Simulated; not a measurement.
# AlSiH (triplet): one geometry, many settings at distance Si1–Al2 = 2.638 Å

What do other methods and options give for AlSiH (triplet) at this geometry, and how long do they take?

Method: the settings change from run to run; program: unnamed code, Gaussian basis.

31 further runs of the same task are left out: 2 for a mislabelled method, 23 that didn't finish, 6 set aside as unsound or not needed.

**1. What is computed**

The geometry derives from a PBE0/def2-TZVP stationary point (not a proven minimum). One bond is set to the value named and the two fragments are kept rigid.

3 atoms, charge 0, spin multiplicity 3.

Atoms are counted from 1 here; the program's logs count them from 0.

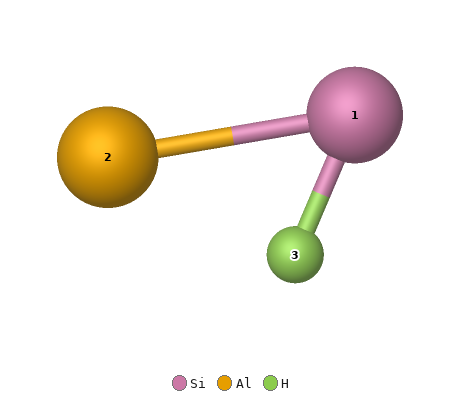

The geometry (silicon pink, aluminium amber, hydrogen green); atoms are numbered from 1 in the order of the file.

**2. CCSD(T) on UHF/6-31G**

The input, in.yaml:

```yaml
crystal:
  periodic: [false, false, false]
  atoms:
    - {symbol: Si, position_ang: [0.000000, -0.037166, 1.284537]}
    - {symbol: Al, position_ang: [0.000000, -0.010494, -1.353328]}
    - {symbol: H, position_ang: [0.000000, 1.316518, 0.434556]}
basis:
  gaussian: {orbitals: 6-31G}
magnetization: {spin_polarized: true, initial_magnetization: 2}
correlation: {method: ccsd_t, electrons: outside_noble_gas, diis_vectors: 1}
output: {forces: true}
```

Run with:

```console
$ dft run in.yaml --threads 1 --pin off --events-out ev --progress --plain --max-ram 2393MiB
```

Standard output, shortened:

```text
Functional definition: HF
  name "HF"
  cite "Fock, Z. Phys. 61, 126 (1930) doi:10.1007/BF01340294"
  parent pbe
[...]
310 factors; integrals over basis functions are off by at most 2.1e-4 eV
[...]
mean field -14457.18016143 eV, -531.2915715040 hartree, gradient 2.1e-6 eV, S^2 2.046515; 5 other end points of the search recorded, 0 dependent functions left out
determinant -14457.18016143 eV, -531.2915715040 hartree, with singles and doubles -14459.60848546 eV, -531.3808107660 hartree
determinant -14455.17599377 eV, -531.2179197009 hartree, with singles and doubles -14457.46285202 eV, -531.3019601913 hartree
determinant -14455.03093465 eV, -531.2125888767 hartree, with singles and doubles -14457.32272196 eV, -531.2968105066 hartree
determinant -14454.57364715 eV, -531.1957838709 hartree, with singles and doubles -14456.79811284 eV, -531.2775314772 hartree
10 core orbitals not correlated: weight in the atoms' cores, before any rotation towards them, 1.000 or more for the frozen orbitals, at most 0.000 for the correlated occupied ones
reference -14457.18016143 eV, -531.2915715040 hartree; 5, 3 occupied and 13, 15 virtual orbitals, 310 factors
second order -1.67143123 eV of doubles, -0.00000000 eV of singles
cycle   1  -2.42726828 eV  change    1.1e-3 eV  update   1.9e-3
[...]
cycle  17  -2.42723692 eV  change   -4.2e-7 eV  update   5.8e-7
perturbative correction -0.07346637 eV, -0.0026998393 hartree
[...]
Total energy: -14459.68086472 eV, -531.3834706547 hartree
Atom 0 at     0.000000    -0.037166     1.284537 Å, force     0.000000    -0.473139    -0.202964 eV/Å
Atom 1 at     0.000000    -0.010494    -1.353328 Å, force     0.000000    -0.079992     0.402326 eV/Å
Atom 2 at     0.000000     1.316518     0.434556 Å, force     0.000000     0.553131    -0.199362 eV/Å
Dipole moment:    -0.000000     0.017328    -0.470431 e Å
```

Run time: 2 s. Hardware: 1 thread of Intel Xeon Platinum 8259CL at 2.50GHz, shared host.

From the report: ⟨S²⟩ of the determinant 2.047 (pure triplet: 2.00); correlation -2.5007 eV; T1 0.041; largest double amplitude 0.07.

**3. CASCI(4,6)/6-31G**

The input, in.yaml:

```yaml
crystal:
  periodic: [false, false, false]
  atoms:
    - {symbol: Si, position_ang: [0.000000, -0.037166, 1.284537]}
    - {symbol: Al, position_ang: [0.000000, -0.010494, -1.353328]}
    - {symbol: H, position_ang: [0.000000, 1.316518, 0.434556]}
basis:
  gaussian: {orbitals: 6-31G}
magnetization: {spin_polarized: false, initial_magnetization: 2}
correlation: {active_space: {window: {electrons: 4, orbitals: 6}, fixed_orbitals: true, states: [{multiplicity: 3, weights: [0.5, 0.5, 0.5]}]}}
```

Launched as before.

Standard output:

```text
Functional definition: HF
  name "HF"
  cite "Fock, Z. Phys. 61, 126 (1930) doi:10.1007/BF01340294"
  parent pbe
  exchange = exact_x
  correlation = 0
567 factors; integrals over basis functions are off by at most 1.0e-7 eV
mean field evaluation 1: about -14456.6193 eV, gradient 5.5e0 eV
mean field evaluation 2: about -14456.6214 eV, gradient 5.5e0 eV
mean field evaluation 4: about -14456.9945 eV, gradient 1.2e0 eV
mean field evaluation 8: about -14457.0302 eV, gradient 1.2e-2 eV
mean field -14457.03015451 eV, -531.2860588511 hartree, gradient 2.1e-6 eV, S^2 2.000000; 0 other end points of the search recorded, 0 dependent functions left out
reference -14457.03015451 eV, -531.2860588511 hartree; 15, 13 occupied and 13, 15 virtual orbitals, 567 factors
state -14457.17605397 eV, -531.2914205574 hartree
state -14454.35659859 eV, -531.1878074834 hartree
state -14454.29182412 eV, -531.1854270657 hartree
Total energy: -14455.27482556 eV, -531.2215517022 hartree
```

It took 0.87 s on 1 thread of Intel Xeon Platinum 8259CL at 2.50GHz, shared host.

From the report: 112 determinants; active occupations (of the averaged states) 1.81, 0.87, 0.81, 0.47, 0.04, 0.01.

**4. CASSCF(4,7)/6-31G**

The input, in.yaml:

```yaml
crystal:
  periodic: [false, false, false]
  atoms:
    - {symbol: Si, position_ang: [0.000000, -0.037166, 1.284537]}
    - {symbol: Al, position_ang: [0.000000, -0.010494, -1.353328]}
    - {symbol: H, position_ang: [0.000000, 1.316518, 0.434556]}
basis:
  gaussian: {orbitals: 6-31G, point_charges: [{charge: 1.00, position_ang: [3.786, -0.166, 0.508]}]}
magnetization: {spin_polarized: false, initial_magnetization: 2}
correlation: {active_space: {window: {electrons: 4, orbitals: 7}}}
accuracy: high
output: {forces: true}
```

The command is unchanged.

Standard output, shortened:

```text
Functional definition: HF
  name "HF"
  cite "Fock, Z. Phys. 61, 126 (1930) doi:10.1007/BF01340294"
  parent pbe
[...]
590 factors; integrals over basis functions are off by at most 2.7e-9 eV
[...]
mean field -14457.29783336 eV, -531.2958958675 hartree, gradient 1.7e-8 eV, S^2 2.000000; 0 other end points of the search recorded, 0 dependent functions left out
reference -14457.29783336 eV, -531.2958958675 hartree; 15, 13 occupied and 13, 15 virtual orbitals, 590 factors
state -14458.31879182 eV, -531.3334153987 hartree
[...]
Total energy: -14458.31879182 eV, -531.3334153987 hartree
Atom 0 at     0.000000    -0.037166     1.284537 Å, force     0.516698    -0.053431    -0.285277 eV/Å
Atom 1 at     0.000000    -0.010494    -1.353328 Å, force    -0.126244    -0.098152     0.004571 eV/Å
Atom 2 at     0.000000     1.316518     0.434556 Å, force    -0.101101     0.178775     0.110700 eV/Å
Dipole moment:    -0.446921     0.018962    -0.761201 e Å
```

Wall time 3.2 s (1 thread of Intel Xeon Platinum 8259CL at 2.50GHz, shared host).

From the report: 441 determinants; active occupations 1.90, 1.00, 0.99, 0.05, 0.04, 0.02, 0.00.

**5. MRCISD+Q(4,4)/6-31G**

The input, in.yaml:

```yaml
crystal:
  periodic: [false, false, false]
  atoms:
    - {symbol: Si, position_ang: [0.000000, -0.037166, 1.284537]}
    - {symbol: Al, position_ang: [0.000000, -0.010494, -1.353328]}
    - {symbol: H, position_ang: [0.000000, 1.316518, 0.434556]}
basis:
  gaussian: {orbitals: 6-31G, fitting: {mean_field: def2-universal-jkfit}}
magnetization: {spin_polarized: false, initial_magnetization: 2}
correlation: {method: fic_mrcisd_q, electrons: all, active_space: {window: {electrons: 4, orbitals: 4}}}
accuracy: high
```

Same command.

Standard output, shortened:

```text
Functional definition: HF
  name "HF"
  cite "Fock, Z. Phys. 61, 126 (1930) doi:10.1007/BF01340294"
  parent pbe
[...]
274 factors; integrals over basis functions are off by at most 9.1e-2 eV
[...]
mean field -14457.03016832 eV, -531.2860593587 hartree, gradient 8.0e-9 eV, S^2 2.000000; 0 other end points of the search recorded, 0 dependent functions left out
reference -14457.03016832 eV, -531.2860593587 hartree; 15, 13 occupied and 13, 15 virtual orbitals, 274 factors
state -14457.46913265 eV, -531.3021910004 hartree
contracted CI cycle   1: correlation 0.00000000 eV, 0.0000000000 hartree, residual 9.65e0 eV
contracted CI cycle   2: correlation -1.99281771 eV, -0.0732347002 hartree, residual 2.70e0 eV
contracted CI cycle   3: correlation -2.17625965 eV, -0.0799760668 hartree, residual 7.54e-1 eV
[...]
contracted CI cycle   9: correlation -2.20089284 eV, -0.0808813201 hartree, residual 6.40e-3 eV
contracted CI cycle  10: correlation -2.20089388 eV, -0.0808813582 hartree, residual 2.67e-3 eV
contracted CI cycle  11: correlation -2.20089408 eV, -0.0808813658 hartree, residual 1.14e-3 eV
contracted CI cycle  12: correlation -2.20089412 eV, -0.0808813671 hartree, residual 5.04e-4 eV
contracted CI cycle  13: correlation -2.20089413 eV, -0.0808813673 hartree, residual 2.06e-4 eV
contracted CI cycle  14: correlation -2.20089413 eV, -0.0808813674 hartree, residual 7.82e-5 eV
contracted CI cycle  15: correlation -2.20089413 eV, -0.0808813674 hartree, residual 2.97e-5 eV
contracted CI cycle  16: correlation -2.20089413 eV, -0.0808813674 hartree, residual 1.16e-5 eV
contracted CI cycle  17: correlation -2.20089413 eV, -0.0808813674 hartree, residual 4.75e-6 eV
state -14457.46913265 eV, -531.3021910004 hartree; corrected -14459.91019412 eV, -531.3918983547 hartree
Total energy: -14459.91019412 eV, -531.3918983547 hartree
```

It took 1.7 s on 1 thread of Intel Xeon Platinum 8259CL at 2.50GHz, shared host.

From the report: 18 determinants; active occupations 1.97, 1.00, 1.00, 0.03.

**6. CISDTQ/STO-3G**

The input, in.yaml:

```yaml
crystal:
  periodic: [false, false, false]
  atoms:
    - {symbol: Si, position_ang: [0.000000, -0.037166, 1.284537]}
    - {symbol: Al, position_ang: [0.000000, -0.010494, -1.353328]}
    - {symbol: H, position_ang: [0.000000, 1.316518, 0.434556]}
basis:
  gaussian: {orbitals: STO-3G}
magnetization: {spin_polarized: false, initial_magnetization: 2}
correlation: {active_space: {ras: {orbitals: [3, 2, 4], electrons: 8, max_holes: 4, max_particles: 4}, fixed_orbitals: true}}
accuracy: high
```

The command is unchanged.

Standard output:

```text
Functional definition: HF
  name "HF"
  cite "Fock, Z. Phys. 61, 126 (1930) doi:10.1007/BF01340294"
  parent pbe
  exchange = exact_x
  correlation = 0
315 factors; integrals over basis functions are off by at most 1.4e-8 eV
mean field evaluation 1: about -14285.2146 eV, gradient 9.3e0 eV
mean field evaluation 2: about -14285.2387 eV, gradient 9.3e0 eV
mean field evaluation 4: about -14286.0899 eV, gradient 1.3e0 eV
mean field evaluation 8: about -14286.1297 eV, gradient 5.1e-2 eV
mean field -14286.12983217 eV, -525.0055878457 hartree, gradient 1.8e-8 eV, S^2 2.000000; 0 other end points of the search recorded, 0 dependent functions left out
reference -14286.12983217 eV, -525.0055878457 hartree; 15, 13 occupied and 4, 6 virtual orbitals, 315 factors
state -14288.19777979 eV, -525.0815835191 hartree
Total energy: -14288.19777979 eV, -525.0815835191 hartree
```

It took 0.57 s on 1 thread of Intel Xeon Platinum 8259CL at 2.50GHz, shared host.

From the report: 5,946 determinants.

**7. MP2 on UHF/6-31++G****

The input, in.yaml:

```yaml
crystal:
  periodic: [false, false, false]
  atoms:
    - {symbol: Si, position_ang: [0.000000, -0.037166, 1.284537]}
    - {symbol: Al, position_ang: [0.000000, -0.010494, -1.353328]}
    - {symbol: H, position_ang: [0.000000, 1.316518, 0.434556]}
basis:
  gaussian: {orbitals: "6-31++G**"}
magnetization: {spin_polarized: true, initial_magnetization: 2}
correlation: {method: mp2, electrons: all}
scf: {lower_state_search: light}
```

The command is unchanged.

Standard output:

```text
Functional definition: HF
  name "HF"
  cite "Fock, Z. Phys. 61, 126 (1930) doi:10.1007/BF01340294"
  parent pbe
  exchange = exact_x
  correlation = 0
429 factors; integrals over basis functions are off by at most 6.7e-4 eV
mean field evaluation 1: about -14457.1028 eV, gradient 6.9e0 eV
mean field evaluation 2: about -14457.1227 eV, gradient 6.9e0 eV
mean field evaluation 4: about -14457.9261 eV, gradient 1.3e0 eV
mean field evaluation 8: about -14457.9979 eV, gradient 1.7e-1 eV
mean field evaluation 16: about -14456.8597 eV, gradient 4.7e0 eV
mean field evaluation 32: about -14458.0013 eV, gradient 2.3e-6 eV
mean field -14458.00125598 eV, -531.3217461720 hartree, gradient 2.3e-6 eV, S^2 2.068544; 4 other end points of the search recorded, 0 dependent functions left out
reference -14458.00125598 eV, -531.3217461720 hartree; 15, 13 occupied and 37, 39 virtual orbitals, 429 factors
second order -3.55082651 eV of doubles, -0.00000000 eV of singles
Total energy: -14461.55208249 eV, -531.4522366393 hartree
```

Run time: 0.9 s. Hardware: 1 thread of Intel Xeon Platinum 8259CL at 2.50GHz, shared host.

From the report: ⟨S²⟩ of the determinant 2.069 (pure triplet: 2.00).

**8. BCCD on ROHF/STO-3G**

The input, in.yaml:

```yaml
crystal:
  periodic: [false, false, false]
  atoms:
    - {symbol: Si, position_ang: [0.000000, -0.037166, 1.284537]}
    - {symbol: Al, position_ang: [0.000000, -0.010494, -1.353328]}
    - {symbol: H, position_ang: [0.000000, 1.316518, 0.434556]}
basis:
  gaussian: {orbitals: STO-3G}
magnetization: {spin_polarized: false, initial_magnetization: 2}
correlation: {method: bccd, electrons: valence}
scf: {lower_state_search: off}
output: {forces: true}
```

Launched as before.

Standard output, shortened:

```text
Functional definition: HF
  name "HF"
  cite "Fock, Z. Phys. 61, 126 (1930) doi:10.1007/BF01340294"
  parent pbe
[...]
199 factors; integrals over basis functions are off by at most 5.4e-5 eV
[...]
mean field -14286.12979658 eV, -525.0055865376 hartree, gradient 8.8e-6 eV, S^2 2.000000; 0 other end points of the search recorded, 0 dependent functions left out
10 core orbitals not correlated: weight in the atoms' cores, before any rotation towards them, 1.000 or more for the frozen orbitals, at most 0.000 for the correlated occupied ones
reference -14286.12979658 eV, -525.0055865376 hartree; 5, 3 occupied and 4, 6 virtual orbitals, 199 factors
second order -1.25456401 eV of doubles, -0.06138667 eV of singles
cycle   1  -1.72466071 eV  change   -4.1e-1 eV  update   7.9e-2
[...]
cycle  14  -1.98466488 eV  change    1.3e-6 eV  update   1.3e-6
[...]
Total energy: -14288.11446145 eV, -525.0785216266 hartree
Atom 0 at     0.000000    -0.037166     1.284537 Å, force    -0.000000     0.381668    -3.291998 eV/Å
Atom 1 at     0.000000    -0.010494    -1.353328 Å, force     0.000000    -0.176185     2.876312 eV/Å
Atom 2 at     0.000000     1.316518     0.434556 Å, force    -0.000000    -0.205483     0.415686 eV/Å
Dipole moment:     0.000000    -0.076139    -0.831462 e Å
Checks for a lower state left out: starts, cluster_reference, orbital_swaps, neighbouring_geometries, increment
```

Run time: 0.45 s. Hardware: 1 thread of Intel Xeon Platinum 8259CL at 2.50GHz, shared host.

From the report: correlation -1.9847 eV; largest double amplitude 0.10.

**9. CCSD(T) on ROHF/6-31G**

in.yaml: that of step 8 with these lines changed.

```diff
@@ -7,6 +7,6 @@
 basis:
-  gaussian: {orbitals: STO-3G}
+  gaussian: {orbitals: 6-31G, point_charges: [{charge: 0.50, position_ang: [3.153, -0.730, -0.392]}]}
 magnetization: {spin_polarized: false, initial_magnetization: 2}
-correlation: {method: bccd, electrons: valence}
-scf: {lower_state_search: off}
+correlation: {method: ccsd_t, electrons: all, diis_vectors: 12}
+accuracy: high
 output: {forces: true}
```

Same command.

Standard output, shortened:

```text
Functional definition: HF
  name "HF"
  cite "Fock, Z. Phys. 61, 126 (1930) doi:10.1007/BF01340294"
  parent pbe
[...]
590 factors; integrals over basis functions are off by at most 2.7e-9 eV
[...]
mean field -14457.03335939 eV, -531.2861766285 hartree, gradient 2.1e-8 eV, S^2 2.000000; 3 other end points of the search recorded, 0 dependent functions left out
[...]
determinant -14457.03335939 eV, -531.2861766285 hartree, with singles and doubles -14459.83865903 eV, -531.3892694885 hartree
determinant -14455.43027641 eV, -531.2272644155 hartree, with singles and doubles -14457.95615096 eV, -531.3200885931 hartree
determinant -14454.66966156 eV, -531.1993123354 hartree, with singles and doubles -14457.32906110 eV, -531.2970434657 hartree
reference -14457.03335939 eV, -531.2861766285 hartree; 15, 13 occupied and 13, 15 virtual orbitals, 590 factors
second order -2.02092925 eV of doubles, -0.06925554 eV of singles
cycle   1  -2.80428314 eV  change    1.0e-3 eV  update   1.5e-3
[...]
cycle  20  -2.80431143 eV  change   8.1e-10 eV  update   2.5e-9
perturbative correction -0.08830128 eV, -0.0032450123 hartree
[...]
Total energy: -14459.92597211 eV, -531.3924781851 hartree
Atom 0 at     0.000000    -0.037166     1.284537 Å, force     0.166824    -0.440904    -0.235592 eV/Å
Atom 1 at     0.000000    -0.010494    -1.353328 Å, force    -0.049092    -0.030467     0.337660 eV/Å
Atom 2 at     0.000000     1.316518     0.434556 Å, force    -0.047680     0.476864    -0.193241 eV/Å
Dipole moment:    -0.294513     0.074367    -0.379754 e Å
```

Wall time 9.5 s (1 thread of Intel Xeon Platinum 8259CL at 2.50GHz, shared host).

From the report: correlation -2.8926 eV; T1 0.025; largest double amplitude 0.07.

**10. CCSDT(Q)/B on UHF/cc-pVDZ**

The input, in.yaml:

```yaml
crystal:
  periodic: [false, false, false]
  atoms:
    - {symbol: Si, position_ang: [0.000000, -0.037166, 1.284537]}
    - {symbol: Al, position_ang: [0.000000, -0.010494, -1.353328]}
    - {symbol: H, position_ang: [0.000000, 1.316518, 0.434556]}
basis:
  gaussian: {orbitals: cc-pVDZ}
magnetization: {spin_polarized: true, initial_magnetization: 2}
correlation: {method: ccsdt_q_b, electrons: outside_noble_gas}
scf: {lower_state_search: off}
output: {forces: true}
```

The command is unchanged.

Standard output, shortened:

```text
Functional definition: HF
  name "HF"
  cite "Fock, Z. Phys. 61, 126 (1930) doi:10.1007/BF01340294"
  parent pbe
[...]
787 factors; integrals over basis functions are off by at most 1.8e-7 eV
[...]
mean field -14458.92834961 eV, -531.3558162347 hartree, gradient 3.6e-6 eV, S^2 2.073358; 0 other end points of the search recorded, 0 dependent functions left out
10 core orbitals not correlated: weight in the atoms' cores, before any rotation towards them, 1.000 or more for the frozen orbitals, at most 0.000 for the correlated occupied ones
reference -14458.92834961 eV, -531.3558162347 hartree; 5, 3 occupied and 26, 28 virtual orbitals, 787 factors
second order -3.13540439 eV of doubles, -0.00000000 eV of singles
cycle   1  -3.76614792 eV  change   -6.3e-1 eV  update   9.9e-2
[...]
cycle  20  -4.34078752 eV  change   -6.0e-7 eV  update   4.4e-7
perturbative correction -0.01112444 eV, -0.0004088157 hartree
[...]
Total energy: -14463.28026158 eV, -531.5157460496 hartree
Atom 0 at     0.000000    -0.037166     1.284537 Å, force     0.000000    -0.063091    -0.832770 eV/Å
Atom 1 at     0.000000    -0.010494    -1.353328 Å, force     0.000000     0.044131     0.949377 eV/Å
Atom 2 at     0.000000     1.316518     0.434556 Å, force    -0.000000     0.018959    -0.116607 eV/Å
Dipole moment:    -0.000000     0.008884    -0.356905 e Å
Checks for a lower state left out: starts, cluster_reference, orbital_swaps, neighbouring_geometries, increment
```

Run time: 72 s. Hardware: 1 thread of Intel Xeon Platinum 8259CL at 2.50GHz, shared host; peak memory 0.66 GiB.

From the report: ⟨S²⟩ of the determinant 2.073 (pure triplet: 2.00); correlation -4.3519 eV; T1 0.044; largest double amplitude 0.08.

**11. All runs side by side**

Where basis and cores are those of an earlier FCI/6-31G run (-14459.7135 eV), and the state is the same kind, the miss against it is given.

```tsv
level	correlated	functions	energy (eV)	from FCI (meV)	time
CCSD(T) on UHF/6-31G	outside noble gas	28	-14459.6809	32.6	2 s
CASCI(4,6)/6-31G (mean of several states)		28	-14455.2748		0.87 s
CASSCF(4,7)/6-31G (beside a point charge)		28	-14458.3188		3.2 s
MRCISD+Q(4,4)/6-31G	all	28	-14459.9102		1.7 s
CISDTQ/STO-3G	outside noble gas	19	-14288.1978		0.57 s
MP2 on UHF/6-31++G**	all	52	-14461.5521		0.9 s
BCCD on ROHF/STO-3G	valence	19	-14288.1145		0.45 s
CCSD(T) on ROHF/6-31G (beside a point charge)	all	28	-14459.9260		9.5 s
CCSDT(Q)/B on UHF/cc-pVDZ	outside noble gas	41	-14463.2803		72 s
```

**12. What came out**

| quantity | value |
| --- | --- |
| runs | 9 |
| quickest | BCCD on ROHF/STO-3G, 0.45 s |
| slowest | CCSDT(Q)/B on UHF/cc-pVDZ, 72 s |

What this shows: Total energies in different bases, with other cores or another treatment of relativity can't be set against each other. CCSDT(Q)/B on UHF/cc-pVDZ took 160 times as long as BCCD on ROHF/STO-3G; the jobs differ in more than the method.
